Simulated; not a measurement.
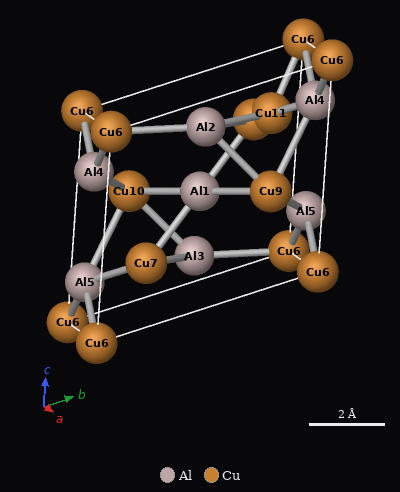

The structure as given in the input (ball-and-stick view of the cell of the calculation, set on other vectors, seen slightly off an axis; atoms are numbered from 1 in the order of the input).

## Al$_{5}$Cu$_{6}$: single-point calculation

Al$_{5}$Cu$_{6}$ (P1, 11 atoms in the cell), computed with DFT PBE, scalar-relativistic, plane waves, PAW, no spin polarisation.

The structure derives from an entry of the Crystallography Open Database. It belongs to a series of runs on one base structure; here: input fault: an atom listed twice (0.6 A apart). Figures and captions count atoms from 1; the log counts them from 0 in places.

Input
```yaml
crystal:
  lattice:
    - [6.0326693261, -2.0525, 0.0]
    - [6.0326693261, 2.0525, 0.0]
    - [-3.9605040429, 0.0, 5.6660371475]
  atoms:
    - { symbol: Al, position: [0.5, 0.5, 0.5] }
    - { symbol: Al, position: [0.155, 0.155, 0.853] }
    - { symbol: Al, position: [0.845, 0.845, 0.147] }
    - { symbol: Al, position: [0.382, 0.382, 0.777] }
    - { symbol: Al, position: [0.618, 0.618, 0.223] }
    - { symbol: Cu, position: [0.0, 0.0, 0.0] }
    - { symbol: Cu, position: [0.256, 0.256, 0.272] }
    - { symbol: Cu, position: [0.744, 0.744, 0.728] }
    - { symbol: Cu, position: [0.109, 0.109, 0.446] }
    - { symbol: Cu, position: [0.891, 0.891, 0.554] }
    - { symbol: Cu, position: [0.8783756225, 0.6926483734, 0.7384281203] }
basis:
  ecutwfc: 420
kpoints:
  mp_grid: { grid: [10, 10, 10] }
hamiltonian:
  xc: pbe
scf:
  occupations: { method: gaussian, width: 0.1 }
  max_iter: 54
output:
  forces: true
  stress: true
  eigenvalues: true
```

Machine: 2 threads of Intel Xeon (Granite Rapids), 192 GiB of memory available, shared host.

Run as:
```bash
dft run input.yaml --threads 2 --pin off --max-ram 5120MiB --backend cpu --events-out ev --progress --plain --runs-dir out
```

What the program printed
```
Engine: dft, x86_64-unknown-linux-gnu
Pseudopotentials: kind: paw
Pseudopotential: Al, paw, valence charge 3, recommended cutoff 420 eV (normal), Al.paw
Pseudopotential: Cu, paw, valence charge 19, recommended cutoff 420 eV (normal), Cu.paw
Functional definition: PBE
  parameter kappa = 0.804
  parameter beta = 0.06672455060314922
  exchange = pbe_x(kappa = kappa, mu = beta*pi^2/3)
  correlation = pbe_c(beta = beta)
Crystal: 11 atoms, lattice volume = 140.314 Å³
Basis set: ecut = 420 eV, 2765 PW (Γ), exchange–correlation on 90×90×96 points (8 copies of the dense FFT grid, shifted against one another)
Bands: 78, of which v1, the nominal top of the filled ones, is band 65 counted from 1 (64 counted from 0)
Symmetry: 1 space group operations
Space group: P1 (ITA 1), of the structure as read, at distance tolerance 5.2e-5 Å
k-points: 504 of 1000 (time reversal used)
Non-local potential: Al, projectors of the file, l = 0: 2, l = 1: 2, l = 2: 1
Non-local potential: Cu, projectors of the file, l = 0: 3, l = 1: 2, l = 2: 3, l = 3: 1
PAW form: soft (Blöchl's): semilocal exchange-correlation on the pseudo side does not see the compensation charge
PAW one-centre angular grid: Al, 110 points (default); XC on 64 Gauss nodes
PAW one-centre angular grid: Cu, 590 points (default); XC on 64 Gauss nodes
Initial density: superposition of atomic densities (neutral atoms: chi_scale 0, normalization atom), corrected by the library's trained network
Initial wavefunctions: pseudopotential atomic-orbital guess
Functional: x = pbe(κ = 0.804, μ = 0.2195149727645171), c = pbe(β = 0.06672455060314922)
SCF iter   1: F=—  HF=-41514.399703 eV  |F-HF|=—  |Δ(HF+E_count)|=         —  Δρ=8.26e-1  dr2=1.49e3  ethr=1.77e-3  ⟨swp⟩=19.2  Hψ=389557  notcnv=0  defer=270
preconditioner: auto → LDOS  [metal: Δε(μ)=0.000 eV  Ē_g=7.597 eV  σ=0.100 eV  W_gap=0.00  n_scr=46 (ndim 8)  ℏωp=24.9 eV  f_vac=0.053  D(μ)=10.63/eV (n_scr^D=114)  β→1.0]
SCF iter   2: F=—  HF=-41301.333592 eV  |F-HF|=—  |Δ(HF+E_count)|=    2.13e2  Δρ=2.22e-1  dr2=7.80e1  ethr=1.77e-3  ⟨swp⟩=11.2  Hψ=277142  notcnv=0  defer=2466
SCF iter   3: F=—  HF=-41310.203772 eV  |F-HF|=—  |Δ(HF+E_count)|=    8.87e0  Δρ=3.16e-1  dr2=1.21e2  ethr=1.77e-3  ⟨swp⟩=9.1  Hψ=227151  notcnv=0  defer=2812
SCF iter   4: F=—  HF=-41282.934337 eV  |F-HF|=—  |Δ(HF+E_count)|=    2.73e1  Δρ=6.70e-2  dr2=6.10e0  ethr=1.77e-3  ⟨swp⟩=9.3  Hψ=220320  notcnv=0  defer=2764
SCF iter   5: F=—  HF=-41282.959619 eV  |F-HF|=—  |Δ(HF+E_count)|=   2.53e-2  Δρ=9.26e-2  dr2=8.22e0  ethr=1.77e-3  ⟨swp⟩=7.1  Hψ=109056  notcnv=0  defer=2748
SCF iter   6: F=—  HF=-41282.079674 eV  |F-HF|=—  |Δ(HF+E_count)|=   8.80e-1  Δρ=4.67e-2  dr2=2.21e0  ethr=1.77e-3  ⟨swp⟩=3.5  Hψ=93589  notcnv=0  defer=2691
SCF iter   7: F=—  HF=-41281.760592 eV  |F-HF|=—  |Δ(HF+E_count)|=   3.19e-1  Δρ=1.76e-2  dr2=3.41e-1  ethr=1.71e-3  ⟨swp⟩=3.5  Hψ=75186  notcnv=0  defer=2710
SCF iter   8: F=—  HF=-41281.715118 eV  |F-HF|=—  |Δ(HF+E_count)|=   4.55e-2  Δρ=6.65e-3  dr2=5.94e-2  ethr=2.64e-4  ⟨swp⟩=3.3  Hψ=87510  notcnv=0  defer=2694
SCF iter   9: F=—  HF=-41281.708124 eV  |F-HF|=—  |Δ(HF+E_count)|=   6.99e-3  Δρ=2.22e-3  dr2=7.12e-3  ethr=4.61e-5  ⟨swp⟩=2.6  Hψ=60049  notcnv=0  defer=2681
SCF iter  10: F=—  HF=-41281.708111 eV  |F-HF|=—  |Δ(HF+E_count)|=   1.26e-5  Δρ=5.59e-4  dr2=4.10e-4  ethr=5.52e-6  ⟨swp⟩=3.0  Hψ=72480  notcnv=0  defer=2680
SCF iter  11: F=—  HF=-41281.708535 eV  |F-HF|=—  |Δ(HF+E_count)|=   4.24e-4  Δρ=4.89e-4  dr2=1.98e-4  ethr=3.18e-7  ⟨swp⟩=5.7  Hψ=112510  notcnv=0  defer=2676
SCF iter  12: F=—  HF=-41281.708516 eV  |F-HF|=—  |Δ(HF+E_count)|=   1.95e-5  Δρ=1.00e-4  dr2=8.35e-6  ethr=1.53e-7  ⟨swp⟩=2.9  Hψ=70061  notcnv=0  defer=2676
SCF iter  13: F=—  HF=-41281.708542 eV  |F-HF|=—  |Δ(HF+E_count)|=   2.60e-5  Δρ=4.24e-5  dr2=1.53e-6  ethr=6.47e-9  ⟨swp⟩=5.4  Hψ=122100  notcnv=0  defer=2676
SCF iter  14: F=-41281.708544 eV  HF=-41281.708544 eV  |F-HF|=1.89e-8  |Δ(HF+E_count)|=   2.50e-6  Δρ=8.16e-6  dr2=4.36e-8  ethr=7.75e-11  ⟨swp⟩=30.0  Hψ=640779  notcnv=0
SCF 1 converged in 14 iterations: F = -41281.708544 eV  dr2 = 4.36e-8
  Residual-converged pass: ⟨swp⟩=1.1  Hψ=41477  notcnv=0  max |occ|·‖R‖ = 4.7e-6 eV (tolerance 6.7e-6 eV)  dr2=4.36e-8  dr2_onsite=2.25e-8  max |Δocc| = 4.8e-7
  greatest PAW one-centre occupation: 1.961 electrons in one spin orbital (limit 2), on the Cu atom at site 10 (counted from 0), in its partial waves of l = 1
```

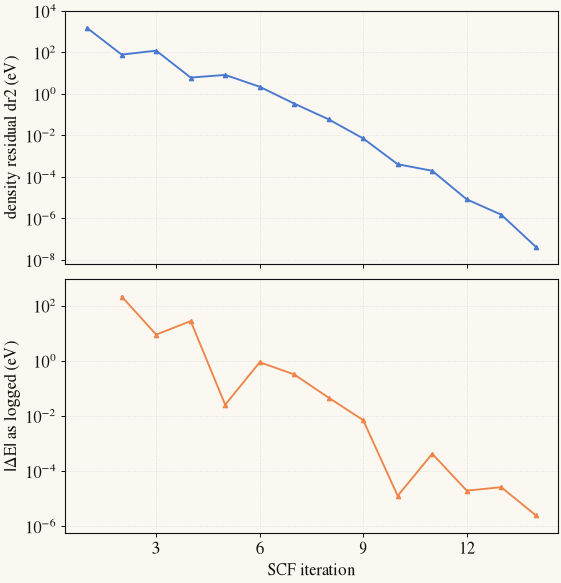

Convergence of the self-consistent field: density residual dr2 and size of the energy change against the SCF iteration. The residual falls almost steadily, with no more than small rises.

```
SCF converged after 14 iterations
Free energy (F): -41281.708544 eV
Harris-Foulkes:  -41281.708544 eV  (|F-HF|=1.89e-8)
Internal energy: -41281.691949 eV  (E = F + TS)
E sigma→0 (E₀):  -41281.700246 eV
Entropy (-TS):   -0.016595 eV (-1.509 meV/atom)
Fermi energy:    14.308486 eV
--- Per-component energies (eV) ---
  E_band       = -3118.128185
  E_kinetic    = 1894.007978
  E_local      = -42496.309278  (includes V_loc(G=0)·N_el)
  E_nonlocal   = 2868.949604
  E_hartree    = 19116.874086
  E_xc         = -711.340367
  E_vxc        = -806.585289  (∫ρ·V_xc dr)
  E_paw        = -12389.952582  (= ΣΔE_a)
  E_vpaw       = -2811.968016  (= ΣTr[D̂ρ^β])
  E_aug_tail   = 0.001785  (compensation charges beyond the density's cutoff)
  E_ewald      = -9563.923175
  E_smearing   = -0.016595  (= −TS)
  E_closure    = -0.000000  (closes the sum)
  Σ components = -41281.708544   (vs F -41281.708544, Δ=0.00e0)
--- Forces (eV/Å), atoms counted from 1 ---
  atom   1  Al    -1.14801908     0.07149806    -0.83809627
  atom   2  Al    -1.10344691    -0.24269028     0.28321127
  atom   3  Al    -0.78705271     0.18130811     2.43426423
  atom   4  Al     5.07979665    -5.35262041     0.37481577
  atom   5  Al     0.15738864     0.03051842     0.01121170
  atom   6  Cu     1.87576527     0.45632582     1.82709646
  atom   7  Cu     0.24182011    -0.06063411     0.01596582
  atom   8  Cu -5452.52143462  4522.67449036  -701.94651314
  atom   9  Cu    -0.20887840    -0.22540364    -0.56908492
  atom  10  Cu     1.54115633     0.30718882    -0.81852256
  atom  11  Cu  5446.87317001 -4517.84012849   699.22568461
  max |Σ_I F_I| component: 2.65e-4 eV/Å
--- Stress (GPa, compression-positive) ---
     2883.500873   -2377.784226     371.357502
    -2377.784237    1992.543122    -305.727728
      371.357497    -305.727723      65.839183
  P = ⅓ Tr σ = 1647.2944 GPa (16472.944 kbar)
--- Band table (eV; the first three rows and the last of 504) ---
  k-point 0: bands = ["-164.1402", "-100.1019", "-99.8552", "-99.8406", "-99.6978", "-96.5575", "-96.5240", "-94.0022", "-66.3204", "-66.2914", "-66.0053", "-57.5499", "-57.4866", "-57.3605", "-57.3053", "-57.2562", "-57.1982", "-57.1927", "-57.1657", "-57.1618", "-57.0874", "-57.0485", "-57.0333", "-22.9661", "-22.9521", "-17.2908", "-15.8777", "-12.7064", "-12.6666", "-5.9034", "-5.8986", "-3.5258", "-3.4381", "2.9139", "6.1087", "6.3183", "7.1664", "7.4361", "7.9594", "8.4303", "8.5061", "8.8853", "9.0351", "9.1261", "9.3724", "9.4508", "9.4659", "9.4920", "9.5685", "9.7198", "9.8255", "9.8800", "10.0483", "10.2372", "10.2937", "10.3840", "10.5094", "10.7289", "10.9801", "11.1593", "11.7093", "13.0231", "13.7229", "14.0686", "14.5863", "14.8161", "15.1266", "15.8303", "16.4723", "16.9331", "18.1637", "18.5865", "18.8720", "19.4992", "19.8338", "19.8797", "19.9907", "20.2170"]
  k-point 1: bands = ["-164.1385", "-100.1018", "-99.8552", "-99.8406", "-99.6978", "-96.5574", "-96.5234", "-94.0022", "-66.3184", "-66.2809", "-66.0041", "-57.5499", "-57.4866", "-57.3605", "-57.3052", "-57.2562", "-57.1982", "-57.1927", "-57.1657", "-57.1618", "-57.0874", "-57.0485", "-57.0333", "-22.9647", "-22.9516", "-17.2892", "-15.8778", "-12.7056", "-12.6578", "-5.9003", "-5.8920", "-3.5216", "-3.4151", "2.9550", "5.9122", "6.1837", "7.2901", "7.5223", "8.0302", "8.4672", "8.5389", "8.8794", "9.0643", "9.1236", "9.3411", "9.4472", "9.4728", "9.5028", "9.5721", "9.6939", "9.8369", "9.9176", "10.0667", "10.2259", "10.2824", "10.3928", "10.4950", "10.7365", "10.9794", "11.2952", "11.6639", "13.0656", "13.5189", "13.9785", "14.5328", "14.8588", "15.3660", "15.6586", "16.7892", "16.9946", "17.9764", "18.3696", "18.6342", "19.2979", "19.5364", "19.6517", "19.8059", "20.2800"]
  k-point 2: bands = ["-164.1406", "-100.1018", "-99.8552", "-99.8406", "-99.6978", "-96.5574", "-96.5233", "-94.0023", "-66.3215", "-66.2808", "-66.0056", "-57.5499", "-57.4866", "-57.3605", "-57.3052", "-57.2562", "-57.1982", "-57.1927", "-57.1657", "-57.1618", "-57.0874", "-57.0485", "-57.0333", "-22.9648", "-22.9512", "-17.2954", "-15.8787", "-12.7063", "-12.6562", "-5.9002", "-5.8929", "-3.5277", "-3.4117", "3.0777", "5.4046", "6.0795", "7.3275", "7.6988", "8.2837", "8.5072", "8.6516", "8.8767", "9.0982", "9.1547", "9.2990", "9.4281", "9.4473", "9.5499", "9.5812", "9.6647", "9.8641", "9.9640", "10.0984", "10.2111", "10.2584", "10.4160", "10.4642", "10.7509", "11.0903", "11.5234", "11.6493", "12.9901", "13.1805", "13.9369", "14.3901", "14.9551", "15.4352", "15.9066", "16.7540", "17.2797", "17.6618", "17.8670", "18.2402", "18.6401", "19.2763", "19.5802", "19.7331", "20.4097"]
  k-point 503: bands = ["-164.1162", "-100.1018", "-99.8552", "-99.8406", "-99.6978", "-96.5570", "-96.5227", "-94.0016", "-66.3169", "-66.2811", "-65.9941", "-57.5499", "-57.4866", "-57.3605", "-57.3052", "-57.2561", "-57.1982", "-57.1927", "-57.1658", "-57.1617", "-57.0874", "-57.0485", "-57.0333", "-22.9630", "-22.9503", "-17.2660", "-15.8726", "-12.7021", "-12.6527", "-5.9014", "-5.8895", "-3.5157", "-3.4147", "3.8561", "4.0504", "5.9764", "7.0437", "8.0653", "8.4132", "8.6588", "8.8091", "9.0688", "9.0948", "9.1339", "9.2523", "9.3764", "9.4206", "9.6199", "9.6246", "9.6476", "10.0022", "10.0460", "10.1013", "10.1862", "10.2777", "10.4235", "10.4500", "10.9860", "11.4763", "11.7439", "12.6097", "12.7015", "13.2878", "13.6650", "14.2893", "14.6330", "14.9245", "15.2552", "15.8598", "16.8912", "17.3337", "17.8049", "18.3177", "18.6856", "19.2973", "19.7807", "20.1451", "20.4477"]
```

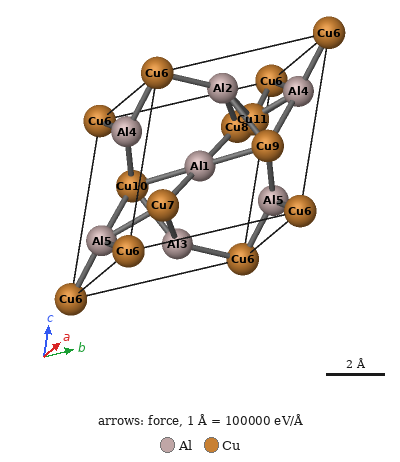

Forces on the atoms as pink arrows (ball-and-stick view of the cell of the calculation, set on other vectors, seen at an oblique angle; atoms are numbered from 1 in the order of the input); the smallest are left out. The largest act on Cu8 (7118.80 eV/Å); Cu11 (7111.13 eV/Å). The geometry is not a stationary point of this energy.

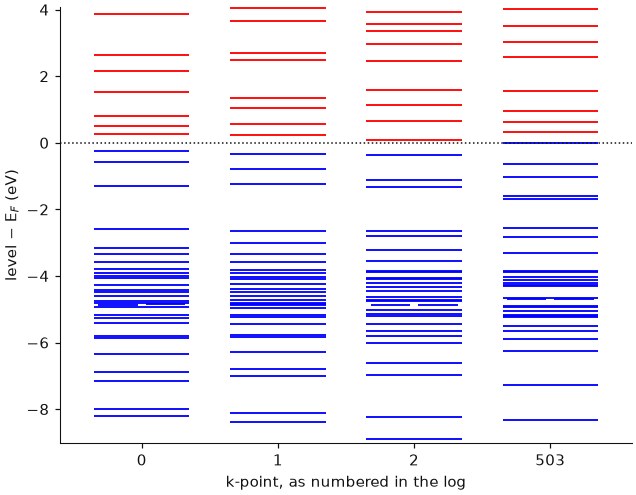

Kohn–Sham levels near the Fermi level (dotted) at the few k-points that the log prints; levels within 0.02 eV of each other stand side by side. The system is metallic on the full mesh.

Key numbers

- outcome: converged
- space group (tolerance 0.01 Å): P1 (1)
- electrons treated: 129
- free energy: −41281.7085 eV
- Fermi energy: 14.308 eV
- gap on the k-point mesh: none (metallic)
- pressure: 1647.29 GPa
- largest force (length of the vector): 7118.799 eV/Å
- wall time: 7.3 min (CPU time 14 min)
- peak memory: 3.3 GiB
